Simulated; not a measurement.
# Na2S: valence-band photoemission, part 3 of 3

Wanted: projected DOS of Na2S, weighted into photoemission and X-ray emission spectra, at several levels of theory.

DFT, PBE, plane-wave PAW, default files, scalar-relativistic (the session's first sound run).

So far. Step 3 (With r²SCAN): At this level the gap is 3.03 eV on the path. Step 5 (Another set of PAW files): The gap on the path, least direct gap on the path and gap on the k-mesh move by 0.02 eV at most against the base run, so this change doesn't matter for them.

The database entry behind the starting cell differs from later determinations by our own check (about 0.15 % long), so it need not match the best structure at ambient conditions.

## Step 7: Other settings: basis.ecutwfc = "33.1 Ry"

This step: DFT, PBE, plane-wave PAW, default files, scalar-relativistic; changed: basis.ecutwfc = "33.1 Ry".

Some settings are changed to see whether the read-outs move.

The input, input.yaml:

```yaml
crystal:
  lattice:
    - [0.0, 3.2735, 3.2735]
    - [3.2735, 0.0, 3.2735]
    - [3.2735, 3.2735, 0.0]
  atoms:
    - { symbol: S, position: [0.0, 0.0, 0.0] }
    - { symbol: Na, position: [0.75, 0.75, 0.75] }
    - { symbol: Na, position: [0.25, 0.25, 0.25] }
kpoints:
  mp_grid: { grid: [8, 8, 8] }
scf:
  occupations: { method: fermi_dirac, width: 0.02 }
  n_extra_bands: 10
hamiltonian:
  xc: pbe
  pseudopotentials: { kind: paw }
output:
  forces: true
  stress: true
  dos:
    projected: true
    de: 0.05
    e_range: [-28, 12]
    nscf_kmesh: { grid: [12, 12, 12] }
basis:
  ecutwfc: "33.1 Ry"
```

On the command line:

```
$ dft run input.yaml --threads 2 --pin off --max-ram 4096MiB --backend cpu --events-out ev --progress --plain --runs-dir out
```

Numbers of over 12 decimals in the logs are rounded to 6 here.

The log of the run:

```text
[...]
Crystal: 3 atoms, lattice volume = 70.156 Å³
Basis set: ecut = 450.348442 eV, 1471 PW (Γ), exchange–correlation on 72×72×72 points (8 copies of the dense FFT grid, shifted against one another)
Bands: 22, of which v1, the nominal top of the filled ones, is band 12 counted from 1 (11 counted from 0)
Symmetry: 48 space group operations
[...]
k-points: 29 of 512
[...]
SCF iter   1: F=—  HF=-3878.143345 eV  |F-HF|=—  |Δ(HF+E_count)|=         —  Δρ=3.95e-4  dr2=2.07e-4  ethr=1.77e-3  ⟨swp⟩=6.0  Hψ=2839  notcnv=0  defer=14
[...]
SCF iter   8: F=-3878.142710 eV  HF=-3878.142710 eV  |F-HF|=1.38e-8  |Δ(HF+E_count)|=   5.92e-8  Δρ=3.60e-6  dr2=1.75e-8  ethr=4.17e-10  ⟨swp⟩=8.1  Hψ=2417  notcnv=0
SCF 1 converged in 8 iterations: F = -3878.142710 eV  dr2 = 1.75e-8
[...]
SCF converged after 8 iterations
Free energy (F): -3878.142710 eV
[...]
Internal energy: -3878.142710 eV  (E = F + TS)
E sigma→0 (E₀):  -3878.142710 eV
Fermi energy:    3.284020 eV
[...]
--- Stress (GPa, compression-positive) ---
        0.276952       0.000000       0.000000
        0.000000       0.276952      -0.000000
        0.000000      -0.000000       0.276952
  P = ⅓ Tr σ = 0.2770 GPa (2.770 kbar)
--- Band table (eV; the first three rows and the last of 29) ---
  k-point 0: bands = [... 8 lower, -8.1174, 2.0171, 2.0171, 2.0171, 4.4958, 9.7301, 9.7301, 9.7301, ... 6 higher]
  k-point 1: bands = [... 8 lower, -8.0835, 1.6471, 1.9967, 1.9967, 4.9712, 9.5067, 9.8242, 9.8242, ... 6 higher]
  k-point 2: bands = [... 8 lower, -7.9999, 1.0205, 1.9490, 1.9490, 5.8463, 9.0467, 9.6533, 9.6533, ... 6 higher]
  k-point 28: bands = [... 8 lower, -7.8002, 1.0042, 1.0042, 1.4388, 6.8250, 9.2162, 9.2162, 9.2826, ... 6 higher]
```

It took 2.9 s on 2 threads of Arm Neoverse V2, shared host; peak memory 0.34 GiB.

Numbers from this step:

| Property | Result |
| --- | --- |
| free energy | -3878.1427 eV |
| Fermi energy | 3.284 eV |
| pressure | 0.2770 GPa |
| gap on the k-mesh | 2.479 eV |
| share of occupied states in no projected shell | 0.0043 of the occupied states in the window |

Simulated valence spectra by photon energy, shown to 13 eV, since a deeper line would dwarf them at some energies; the 100 % can be that line's tail at the edge; this run's widths, added to any smearing of the DOS itself: Gaussian 0.35 eV, Lorentzian 0.1 eV plus 0.03 an eV of depth. The intensity by binding energy, zero at the valence-band maximum; values in % of the maximum within 13 eV:

```csv
binding energy (eV),21.2 eV,100 eV,1486.7 eV,5414.7 eV,5950 eV
-1,0.934,1.27,0.518,0.164,0.153
0,50.5,50.6,22.9,5.41,4.86
1,38.0,39.0,19.7,6.40,5.97
2,2.41,2.90,1.37,0.484,0.456
3,0.437,0.955,0.385,0.189,0.183
4,0.196,0.783,0.313,0.196,0.193
5,0.112,0.792,0.350,0.257,0.254
6,0.0730,0.886,0.473,0.387,0.385
7,0.0513,1.09,0.769,0.683,0.681
8,0.0381,1.58,1.67,1.58,1.58
9,-,4.33,7.50,7.41,7.40
10,-,41.4,89.5,89.4,89.4
11,-,3.48,4.85,4.72,4.71
12,-,2.21,1.44,1.29,1.28
```

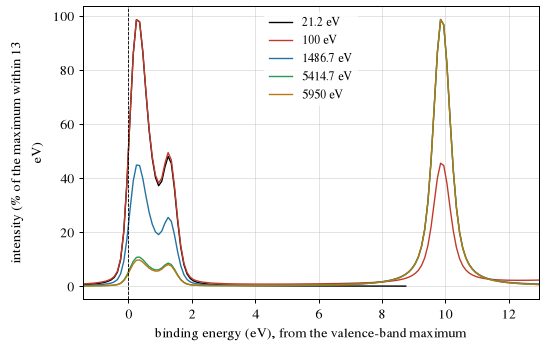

Intensity, plotted against binding energy.

Spectra as before, but with a recipe of its own (widths, and in some runs the light), which changes peak heights and what is resolved: Gaussian 0.35 eV, Lorentzian 0.1 eV plus 0.03 times the binding energy, linear light, analyser at 0°, Fermi edge at 300 K; some photon energies differ too.

The two runs compared:

```csv
quantity,this run,base run,difference
gap on the k-mesh (eV),2.4787,2.4786,6.7e-5
```

The gap on the k-mesh moves by 0.00 eV at most against the base run, so this change doesn't matter for them.

## Step 8: What came out

| Property | Result |
| --- | --- |
| least gap on the mesh and the path | 2.48 eV |
| strongest listed peak within 13 eV of the zero, at 1486.7 eV | 9.9 eV binding, mostly S 3s |
| strongest listed peak within 13 eV of the zero, at 21.2 eV | 0.3 eV binding, mostly S 3p |
| PBE (4.5 s on 2 threads) | gap 2.48 eV, highest Al Kα peak within 13 eV at 9.9 eV (S 3s) |
| r²SCAN (9.2 s on 2 threads) | gap 3.03 eV, highest Al Kα peak within 13 eV at 10.3 eV (S 3s) |
| PBE0 (11 s on 2 threads) | gap 4.13 eV on a coarse mesh, an upper bound, highest Al Kα peak within 13 eV at 11.0 eV (S 3s) |
| another set of paw files (25 s on 2 threads) | gap 2.46 eV, highest Al Kα peak within 13 eV at 9.9 eV (S 3s) |
| other settings #2 (2.9 s on 2 threads) | gap 2.48 eV, highest Al Kα peak within 13 eV at 9.9 eV (S 3s) |

What this shows: Na2S is an insulator or semiconductor at the base level (gap 2.48 eV), and its valence spectrum changes with photon energy as the shells' cross sections do. At 1486.7 eV the valence spectrum has its highest listed peaks within 13 eV at 0.3 eV (S 3p), 1.3 eV (S 3p) and 9.9 eV (S 3s), and the deeper Na 2p line at 22.2 eV is higher still (without the spin–orbit splitting that a measurement shows). The shell named is the one with most of the intensity, cross sections included, not always the one with most states there. In the main run, from 1486.7 eV towards hard X-rays the S 3s share grows by 43 points, as its cross section falls more slowly with photon energy than those of the shells it gains on. With r²SCAN, the gap on the path moves from 2.48 to 3.03 eV. On its own mesh the hybrid gives a gap of 4.13 eV; that mesh may miss the band edges, so it is an upper bound and isn't set against the base run's. With potentials jth, the gap on the path moves from 2.48 to 2.46 eV. At 21.2 eV the area is led by S 3p (99 %), at 8047.8 eV by S 3s (66 %), a shell that the model's window at 21.2 eV leaves out. These are Kohn–Sham levels; self-energy shifts and satellites are missing. Each run has its own recipe for the spectra (widths, photon energies, in some runs the light), so peak heights and places can differ between runs for that reason too. Semilocal Kohn–Sham gaps are too small as a rule. Runs of this task that aren't shown: a run on the same cell and settings as one shown.

[Logs are printed without paths, hosts, clocks, repeated set-up lines and the standing remarks that a program may print on its own settings, such as how far it seeks lower states.]

[Hosts, paths, dates, database ids (printed as entryN), source tags and the programs' standing remarks are cut or masked in the printed files.]

[Maps of the electrostatic potential energy from the program leave out the sawtooth potential of an applied field or a dipole correction, so their vacuum need not be flat; work functions include it.]

[Peak lists hold at most the 14 tallest peaks of each spectrum; further lines can be left out.]
